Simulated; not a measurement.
Geometry relaxation of CH5AlBrF

System: CH5AlBrF.
Method: RKS PBE0-D4/def2-SVP.

The input holds or restrains some coordinates. Figures and captions count atoms from 1; the log counts them from 0 in places.

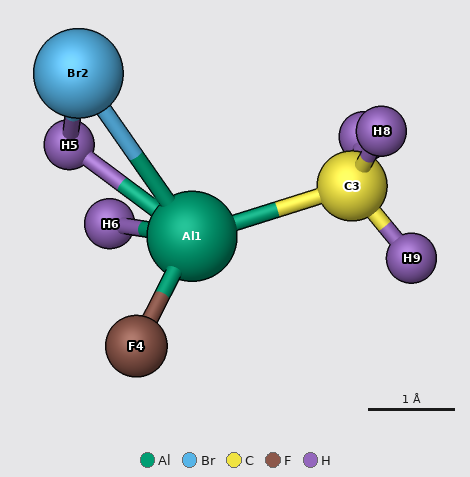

**Figure 1.** The starting structure (ball-and-stick view, seen on its broad side; atoms are numbered from 1 in the order of the input). Sticks mark near contacts. Bond lengths as drawn: Al–Br 2.47 Å, Al–C 1.97 Å, Al–F 1.65 Å, Al–H 1.67 to 1.88 Å, Br–H 1.64 Å and C–H 1.09 to 1.10 Å.

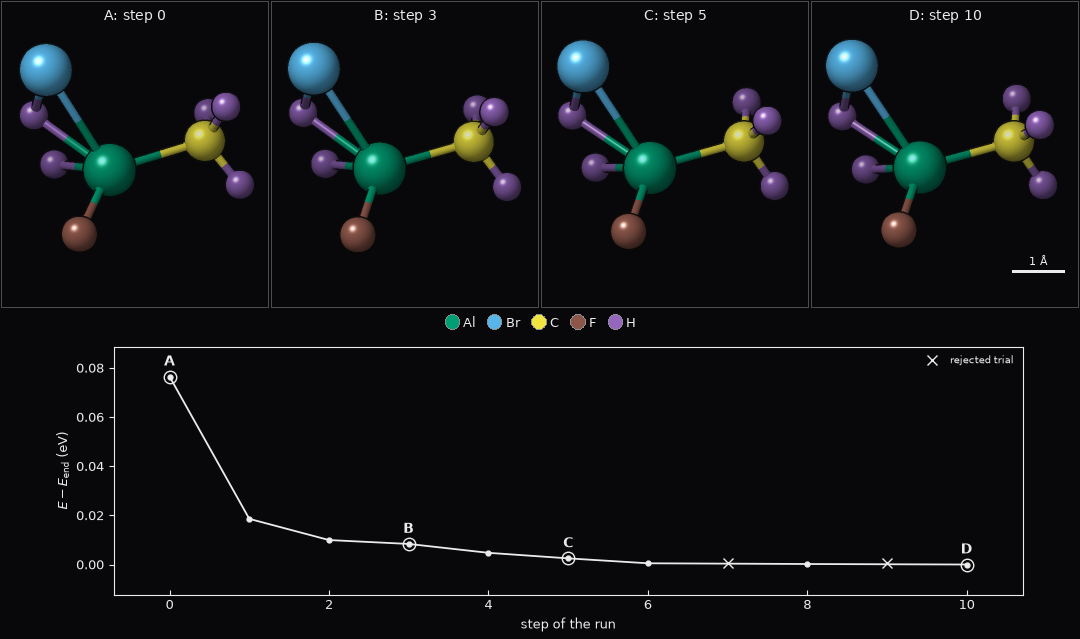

**Figure 2.** Frames of the restrained relaxation (ball-and-stick view, seen on its broad side) above the curves, on which the letters mark them (the first geometry is step 0 here and step 1 in the log).

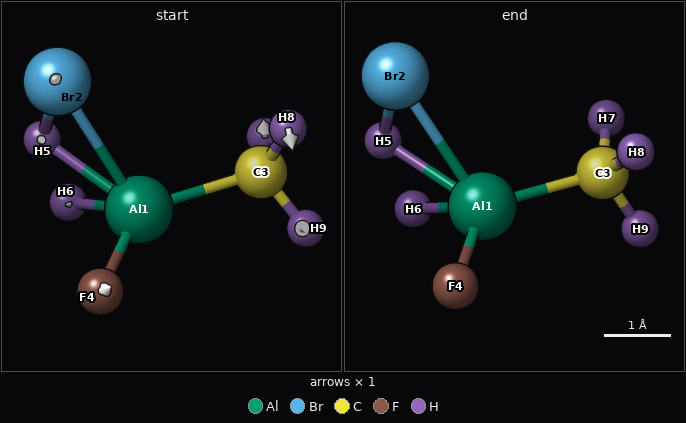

**Figure 3.** Before (left) and after (right) the restrained relaxation, at one scale (ball-and-stick view, seen on its broad side). The white arrows give the displacements, at true length. The atom that moves furthest after the best rigid fit is H8 (0.40 Å). By element the largest moves are H 0.40 Å, F 0.29 Å, Br 0.22 Å, Al 0.06 Å, C 0.02 Å. Among the contacts that change: Al1–H5 1.877 → 1.918 Å, Al1–C3 1.969 → 1.935 Å, Al1–F4 1.648 → 1.672 Å, C3–H7 1.094 → 1.102 Å. Among the angles that change: C3–Al1–F4 130.4° → 123.2°, F4–Al1–H5 106.7° → 113.4°, F4–Al1–H6 103.7° → 109.0°. The energy falls by 0.076 eV in 10 geometry steps. The largest force component goes from 0.88 to 0.02 eV/Å. The line search rejected the trial steps at points 7, 9 (counted from 0) and went back. (Atoms are counted from 1 in the order of the input.)

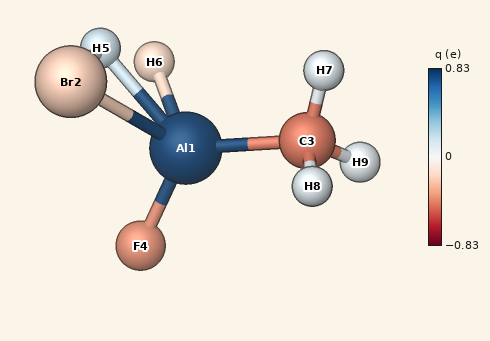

**Figure 4.** Mulliken charges, as the colour of each atom (ball-and-stick view, seen at a tilt; atoms are numbered from 1 in the order of the input; Mulliken charges depend strongly on the basis). By element: Al +0.79, Br −0.19, C −0.44, F −0.40 and H −0.17 to +0.17 e.

These pictures come from the run below.

Input
```yaml
crystal:
  periodic: [false, false, false]
  atoms:
    - {symbol: Al, position_ang: [-0.616900, 0.095700, -0.328800]}
    - {symbol: Br, position_ang: [0.141800, 2.449400, -0.349600]}
    - {symbol: C, position_ang: [0.508100, -0.893200, 0.949200]}
    - {symbol: F, position_ang: [-2.256000, 0.238600, -0.420700]}
    - {symbol: H, position_ang: [0.101100, 1.332000, -1.544700]}
    - {symbol: H, position_ang: [-0.130400, 0.099800, -1.927400]}
    - {symbol: H, position_ang: [1.468600, -1.150300, 0.492900]}
    - {symbol: H, position_ang: [0.740500, -0.339400, 1.865700]}
    - {symbol: H, position_ang: [0.043300, -1.832700, 1.263300]}
basis:
  gaussian: {orbitals: def2-SVP}
hamiltonian: {xc: pbe0, dispersion: d4}
relax: {f_tol: 0.04, max_steps: 150, escape_saddle: false, constraints: [{distance: [0, 5]}, {distance: [1, 4]}, {distance: [0, 1]}, {distance: [4, 5]}]}
```

Command:
```bash
dft run in.yaml --threads 4 --pin off --events-out ev --progress --plain --max-ram 9574MiB
```

Output
```
Functional definition: PBE0
  name "PBE0"
  cite "Adamo & Barone, J. Chem. Phys. 110, 6158 (1999) doi:10.1063/1.478522"
  cite "Perdew, Burke & Ernzerhof, Phys. Rev. Lett. 77, 3865 (1996) doi:10.1103/PhysRevLett.77.3865"
  parent pbe
  parameter a = 0.25
  parameter kappa = 0.804
  parameter beta = 0.06672455060314922
  exchange = (1 - a)*pbe_x(kappa = kappa, mu = beta*pi^2/3) + a*exact_x
  correlation = pbe_c(beta = beta)
1072 factors; integrals over basis functions are off by at most 3.3e-4 eV
mean field evaluation 1: about -80445.7489 eV, gradient 5.4e1 eV
mean field evaluation 2: about -80441.0174 eV, gradient 7.2e1 eV
mean field evaluation 4: about -80451.9520 eV, gradient 3.2e0 eV
mean field evaluation 8: about -80451.9860 eV, gradient 1.4e-1 eV
mean field -80451.98605857 eV, -2956.5559553377 hartree, gradient 3.8e-5 eV, S^2 0.000000; 0 other end points of the search recorded, 0 dependent functions left out
the calculation of the forces begins
reference -80451.98608849 eV, -2956.5559564371 hartree; 34, 34 occupied and 69, 69 virtual orbitals, 1072 factors
relax step   1: F+E_penalty+E_count = -80452.13120966 eV  Δ(F+E_penalty+E_count) = +0.000e0 eV  max|allowed force component| = 8.801e-1 eV/Å  Δτ_max = 0.0000 Å  (24 SCF iters, accepted)
  distance Al 0 - H 5 held at 1.670994 Å   reaction = -2.6692e-1 eV/Å
  distance Br 1 - H 4 held at 1.636613 Å   reaction = +5.5349e-2 eV/Å
  distance Al 0 - Br 1 held at 2.473047 Å   reaction = -2.8406e-1 eV/Å
  distance H 4 - H 5 held at 1.310866 Å   reaction = +7.4939e-1 eV/Å
these checks for a lower state are left out or cut short: starts, cluster_reference, orbital_swaps, neighbouring_geometries, increment
1072 factors; integrals over basis functions are off by at most 3.3e-4 eV
mean field evaluation 16: about -80451.9701 eV, gradient 5.6e0 eV
mean field -80452.04411841 eV, -2956.5580889976 hartree, gradient 7.2e-6 eV, S^2 0.000000; 0 other end points of the search recorded, 0 dependent functions left out
[... from here on the field's lines of each further geometry are left out, up to the last ...]
relax step   2: F+E_penalty+E_count = -80452.18910881 eV  Δ(F+E_penalty+E_count) = -5.790e-2 eV  max|allowed force component| = 3.352e-1 eV/Å  Δτ_max = 0.1384 Å  (28 SCF iters, accepted)
relax step   3: F+E_penalty+E_count = -80452.19773186 eV  Δ(F+E_penalty+E_count) = -8.623e-3 eV  max|allowed force component| = 7.733e-2 eV/Å  Δτ_max = 0.0697 Å  (27 SCF iters, accepted)
relax step   4: F+E_penalty+E_count = -80452.19931618 eV  Δ(F+E_penalty+E_count) = -1.584e-3 eV  max|allowed force component| = 5.053e-2 eV/Å  Δτ_max = 0.0187 Å  (28 SCF iters, accepted)
relax step   5: F+E_penalty+E_count = -80452.20292851 eV  Δ(F+E_penalty+E_count) = -3.612e-3 eV  max|allowed force component| = 1.221e-1 eV/Å  Δτ_max = 0.0980 Å  (25 SCF iters, accepted)
relax step   6: F+E_penalty+E_count = -80452.20518409 eV  Δ(F+E_penalty+E_count) = -2.256e-3 eV  max|allowed force component| = 2.263e-1 eV/Å  Δτ_max = 0.1063 Å  (27 SCF iters, accepted)
relax step   7: F+E_penalty+E_count = -80452.20718697 eV  Δ(F+E_penalty+E_count) = -2.003e-3 eV  max|allowed force component| = 1.403e-2 eV/Å  Δτ_max = 0.0411 Å  (27 SCF iters, accepted)
relax step   8: F+E_penalty+E_count = -80452.20689114 eV  Δ(F+E_penalty+E_count) = +2.958e-4 eV  max|allowed force component| = 1.267e-1 eV/Å  Δτ_max = 0.0659 Å  (26 SCF iters, rejected (line search))
relax step   9: F+E_penalty+E_count = -80452.20748220 eV  Δ(F+E_penalty+E_count) = -2.952e-4 eV  max|allowed force component| = 3.160e-2 eV/Å  Δτ_max = 0.0314 Å  (27 SCF iters, accepted)
relax step  10: F+E_penalty+E_count = -80452.20719665 eV  Δ(F+E_penalty+E_count) = +2.855e-4 eV  max|allowed force component| = 8.428e-2 eV/Å  Δτ_max = 0.0531 Å  (26 SCF iters, rejected (line search))
the calculation of the forces begins
reference -80452.06265824 eV, -2956.5587703235 hartree; 34, 34 occupied and 69, 69 virtual orbitals, 1072 factors
relax step  11: F+E_penalty+E_count = -80452.20768497 eV  Δ(F+E_penalty+E_count) = -2.028e-4 eV  max|allowed force component| = 1.995e-2 eV/Å  Δτ_max = 0.0245 Å  (27 SCF iters, accepted)
  distance Al 0 - H 5 held at 1.670994 Å   reaction = -2.7285e-1 eV/Å
  distance Br 1 - H 4 held at 1.636613 Å   reaction = +1.4878e-1 eV/Å
  distance Al 0 - Br 1 held at 2.473047 Å   reaction = -3.9338e-1 eV/Å
  distance H 4 - H 5 held at 1.310866 Å   reaction = +7.7278e-1 eV/Å
1072 factors; integrals over basis functions are off by at most 3.9e-4 eV
mean field evaluation 96: about -80452.0626 eV, gradient 2.7e-2 eV
mean field -80452.06262830 eV, -2956.5587692234 hartree, gradient 6.1e-6 eV, S^2 0.000000; 1 other end points of the search recorded, 0 dependent functions left out
the calculation of the forces begins
reference -80452.06265824 eV, -2956.5587703235 hartree; 34, 34 occupied and 69, 69 virtual orbitals, 1072 factors
Total energy: -80452.20771490 eV, -2956.5641010577 hartree
Atom 0 at    -0.597313     0.142852    -0.288952 Å, force    -0.207308    -0.348171     0.301386 eV/Å
Atom 1 at     0.293097     2.439450    -0.509787 Å, force     0.128329     0.258373    -0.138684 eV/Å
Atom 2 at     0.493531    -0.889813     0.930572 Å, force     0.003136    -0.003081     0.012749 eV/Å
Atom 3 at    -2.254677     0.293539    -0.132668 Å, force     0.005049    -0.000531     0.000094 eV/Å
Atom 4 at     0.144135     1.273742    -1.648838 Å, force    -0.196518    -0.621093    -0.052663 eV/Å
Atom 5 at    -0.211586     0.039717    -1.911542 Å, force     0.272353     0.710360    -0.108159 eV/Å
Atom 6 at     1.561046    -0.852855     0.661060 Å, force    -0.013827    -0.001750     0.005302 eV/Å
Atom 7 at     0.389677    -0.499383     1.956798 Å, force     0.001878    -0.008933    -0.019947 eV/Å
Atom 8 at     0.182190    -1.947350     0.943258 Å, force     0.006908     0.014825    -0.000077 eV/Å
Dipole moment:     0.428753    -0.016113    -0.071551 e Å
```

Trajectory as extended XYZ (Å, eV, eV/Å), 11 frames, from step=1 to step=11
```
9
Properties=species:S:1:pos:R:3:forces:R:3 step=1 energy=-80452.13121
Al   -0.6169    0.0957   -0.3288    0.7153  -0.4612   0.5547
Br    0.1418    2.4494   -0.3496    0.1391   0.3056  -0.1256
C     0.5081   -0.8932    0.9492   -0.3908   0.1439  -0.2909
F    -2.2560    0.2386   -0.4207   -0.7501  -0.1304   0.2016
H     0.1011    1.3320   -1.5447   -0.0089  -0.5756  -0.2803
H    -0.1304    0.0998   -1.9274    0.3226   0.7463   0.0274
H     1.4686   -1.1503    0.4929    0.2323  -0.0455  -0.2024
H     0.7405   -0.3394    1.8657   -0.0963   0.2731   0.0981
H     0.0433   -1.8327    1.2633   -0.1631  -0.2561   0.0174
9
Properties=species:S:1:pos:R:3:forces:R:3 step=2 energy=-80452.18911
Al   -0.6166    0.1252   -0.3038    0.1381  -0.4847   0.2379
Br    0.1851    2.4633   -0.3845    0.0789   0.3125  -0.0897
C     0.4908   -0.8941    0.9310   -0.1100   0.0807  -0.0533
F    -2.2804    0.1502   -0.3169   -0.1978   0.0374   0.0925
H     0.1569    1.3459   -1.5800   -0.1476  -0.7393  -0.0682
H    -0.1050    0.1006   -1.8944    0.2470   0.7754  -0.1156
H     1.4695   -1.1164    0.4781    0.0324   0.0153   0.0028
H     0.6721   -0.3229    1.8552   -0.0041   0.0052   0.0181
H     0.0278   -1.8520    1.2152   -0.0368  -0.0025  -0.0245
9
Properties=species:S:1:pos:R:3:forces:R:3 step=3 energy=-80452.19773
Al   -0.6039    0.1118   -0.3186   -0.2532  -0.3593   0.2989
Br    0.1748    2.4578   -0.3962    0.1444   0.2734  -0.1381
C     0.4898   -0.8944    0.9245    0.0344   0.0069  -0.0024
F    -2.2750    0.1776   -0.2530    0.0773  -0.0126  -0.0084
H     0.1765    1.3309   -1.5830   -0.1963  -0.6126  -0.0743
H    -0.1087    0.0951   -1.9145    0.2356   0.7124  -0.0693
H     1.4910   -1.0855    0.5011   -0.0511   0.0041   0.0630
H     0.6225   -0.3273    1.8625   -0.0161  -0.0539  -0.0508
H     0.0330   -1.8661    1.1771    0.0249   0.0416  -0.0186
9
Properties=species:S:1:pos:R:3:forces:R:3 step=4 energy=-80452.19932
Al   -0.6000    0.1149   -0.3170   -0.2331  -0.3595   0.2896
Br    0.1800    2.4600   -0.4052    0.1408   0.2711  -0.1355
C     0.4910   -0.8944    0.9244    0.0350   0.0034   0.0042
F    -2.2700    0.1812   -0.2442    0.0505  -0.0077  -0.0060
H     0.1704    1.3306   -1.5896   -0.1904  -0.6176  -0.0752
H    -0.1151    0.0935   -1.9159    0.2365   0.7163  -0.0722
H     1.4988   -1.0779    0.5152   -0.0369   0.0067   0.0390
H     0.6088   -0.3377    1.8698   -0.0161  -0.0344  -0.0296
H     0.0362   -1.8701    1.1623    0.0136   0.0217  -0.0142
9
Properties=species:S:1:pos:R:3:forces:R:3 step=5 energy=-80452.20293
Al   -0.5839    0.1270   -0.3101   -0.2243  -0.3510   0.2803
Br    0.2108    2.4649   -0.4479    0.1290   0.2609  -0.1330
C     0.4961   -0.8948    0.9264    0.0800  -0.0350   0.1221
F    -2.2501    0.2054   -0.1987    0.0050   0.0071  -0.0059
H     0.1461    1.3243   -1.6198   -0.1700  -0.6257  -0.0696
H    -0.1481    0.0833   -1.9227    0.2431   0.7201  -0.0822
H     1.5352   -1.0254    0.5767   -0.0964   0.0155   0.0265
H     0.5342   -0.3878    1.9092   -0.0175  -0.0642  -0.1202
H     0.0598   -1.8969    1.0868    0.0513   0.0723  -0.0181
9
Properties=species:S:1:pos:R:3:forces:R:3 step=6 energy=-80452.20518
Al   -0.5972    0.1280   -0.2979   -0.1619  -0.3404   0.2595
Br    0.2657    2.4395   -0.4667    0.1216   0.2759  -0.1452
C     0.4944   -0.8916    0.9311   -0.0633  -0.0880  -0.2263
F    -2.2573    0.2558   -0.1693   -0.0401  -0.0020   0.0070
H     0.1436    1.2963   -1.6315   -0.1662  -0.6306  -0.0385
H    -0.1789    0.0575   -1.9141    0.2386   0.7105  -0.1034
H     1.5449   -0.9240    0.6057    0.0411   0.0135   0.0335
H     0.4517   -0.4322    1.9256    0.0263   0.0469   0.1928
H     0.1331   -1.9293    1.0169    0.0038   0.0142   0.0205
9
Properties=species:S:1:pos:R:3:forces:R:3 step=7 energy=-80452.20719
Al   -0.5962    0.1349   -0.2970   -0.2144  -0.3506   0.2960
Br    0.2758    2.4414   -0.4857    0.1275   0.2616  -0.1409
C     0.4932   -0.8923    0.9284    0.0109   0.0062   0.0140
F    -2.2562    0.2714   -0.1534    0.0102  -0.0030  -0.0009
H     0.1443    1.2881   -1.6395   -0.1845  -0.6197  -0.0537
H    -0.1957    0.0529   -1.9172    0.2607   0.7092  -0.0981
H     1.5544   -0.8963    0.6335   -0.0046   0.0005  -0.0001
H     0.4275   -0.4615    1.9413   -0.0040  -0.0062  -0.0073
H     0.1531   -1.9387    0.9895   -0.0018   0.0021  -0.0090
9
Properties=species:S:1:pos:R:3:forces:R:3 step=8 energy=-80452.20689 accepted=F
Al   -0.5999    0.1418   -0.2887   -0.2319  -0.3498   0.2950
Br    0.3004    2.4346   -0.5089    0.1359   0.2563  -0.1370
C     0.4929   -0.8900    0.9300    0.0459  -0.0586   0.0446
F    -2.2571    0.2980   -0.1306    0.0199  -0.0019   0.0030
H     0.1509    1.2682   -1.6472   -0.2210  -0.6129  -0.0586
H    -0.2217    0.0399   -1.9132    0.2967   0.7028  -0.1031
H     1.5632   -0.8390    0.6618   -0.1063  -0.0127   0.0432
H     0.3792   -0.4995    1.9578    0.0237  -0.0498  -0.0897
H     0.1924   -1.9541    0.9390    0.0370   0.1267   0.0027
9
Properties=species:S:1:pos:R:3:forces:R:3 step=9 energy=-80452.20748
Al   -0.5972    0.1414   -0.2913   -0.2065  -0.3618   0.2956
Br    0.2893    2.4406   -0.4998    0.1183   0.2623  -0.1350
C     0.4932   -0.8905    0.9293    0.0080   0.0114   0.0316
F    -2.2564    0.2803   -0.1430    0.0100   0.0075   0.0022
H     0.1417    1.2809   -1.6451   -0.1822  -0.6320  -0.0559
H    -0.2039    0.0450   -1.9125    0.2620   0.7187  -0.1081
H     1.5581   -0.8717    0.6485   -0.0106  -0.0003   0.0010
H     0.4068   -0.4830    1.9509   -0.0004  -0.0125  -0.0257
H     0.1685   -1.9432    0.9628    0.0014   0.0068  -0.0057
9
Properties=species:S:1:pos:R:3:forces:R:3 step=10 energy=-80452.20720 accepted=F
Al   -0.5974    0.1460   -0.2850   -0.2163  -0.3370   0.3049
Br    0.2950    2.4401   -0.5232    0.1453   0.2501  -0.1374
C     0.4941   -0.8892    0.9319    0.0058  -0.0431   0.0261
F    -2.2528    0.3087   -0.1209    0.0007  -0.0084   0.0003
H     0.1509    1.2634   -1.6515   -0.2264  -0.6077  -0.0580
H    -0.2216    0.0333   -1.9093    0.2968   0.7020  -0.1073
H     1.5648   -0.8308    0.6739   -0.0557  -0.0092   0.0271
H     0.3699   -0.5183    1.9647    0.0175  -0.0310  -0.0665
H     0.1972   -1.9532    0.9193    0.0322   0.0843   0.0109
9
Properties=species:S:1:pos:R:3:forces:R:3 step=11 energy=-80452.20769
Al   -0.5973    0.1429   -0.2890   -0.2073  -0.3482   0.3014
Br    0.2931    2.4394   -0.5098    0.1283   0.2584  -0.1387
C     0.4935   -0.8898    0.9306    0.0031  -0.0031   0.0127
F    -2.2547    0.2935   -0.1327    0.0050  -0.0005   0.0001
H     0.1441    1.2737   -1.6488   -0.1965  -0.6211  -0.0527
H    -0.2116    0.0397   -1.9115    0.2724   0.7104  -0.1082
H     1.5610   -0.8529    0.6611   -0.0138  -0.0018   0.0053
H     0.3897   -0.4994    1.9568    0.0019  -0.0089  -0.0199
H     0.1822   -1.9473    0.9433    0.0069   0.0148  -0.0001
```

Summary

- outcome: converged under the restraints of the input
- total energy: −80452.2077 eV
- mean-field energy: −80452.0627 eV
- dispersion energy: −0.1451 eV
- SCF solution under orbital rotations: stable
- largest force (length of the vector) at the end, held atoms and coordinates included: 0.768 eV/Å
- dipole moment: 2.09 D
- hardware: 4 threads of Arm Neoverse V1, 23 GiB of memory available, shared host
- wall time: 19 s (CPU time 66 s)
- peak memory: 0.24 GiB
